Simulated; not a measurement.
# Unfolded bands of ZnCu₂SnS₄

ZnCu₂SnS₄ in the tetragonal space group I4̄2m, with a = 5.397 Å and c = 10.791 Å. Its primitive cell is four times as large as that of a simpler lattice with two atoms a cell, if the elements that take turns on its sites are counted as one. Left: every level that holds over 1.5 % of a small-cell state at that k, drawn alike. Right: the same levels with an area in proportion to that share. Computed with LDA (a plane-wave cutoff of 420 eV and 10 × 10 × 10 k-points). Zero is the Fermi level. Labels are those of the small cell's zone, taken as ideal.

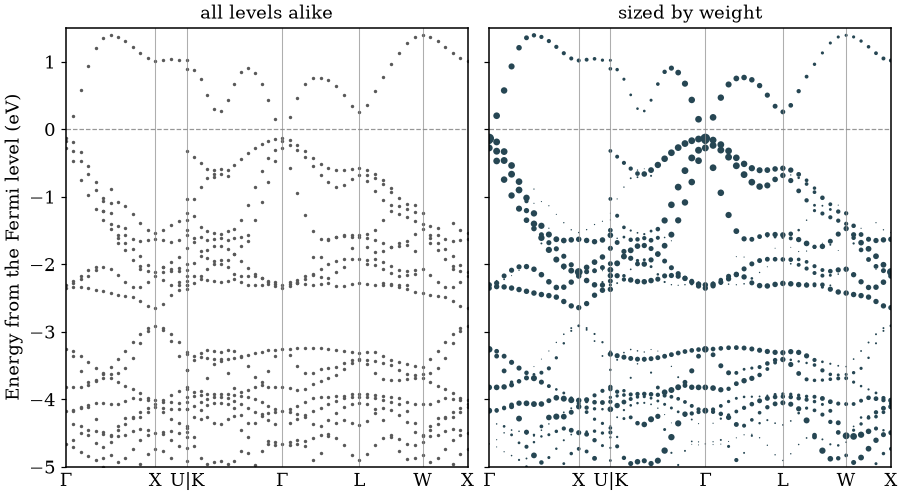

Levels that hold at least 0.8 of a state, those at one energy counted together, carry 2 % of the filled weight down to −5.0 eV, fragments under one half 64 %. Levels that share a state thus hold most of the filled weight in this range. Deeper bands aren't counted, and may be mixed less or more.

Counted by oxidation states this would be a semiconductor: LDA makes gaps too small and may have closed this one, or nearly so. The run has no spin–orbit coupling, which matters for Sn.

Run time: 48 s on 4 threads of Intel Xeon 6975P-C (Granite Rapids), shared host (SCF, states at listed k-points, bands and DOS, LDA, ZnCu2SnS4, 8 atoms, k-mesh 10×10×10, cutoff 420 eV, dense mesh 12×12×12).
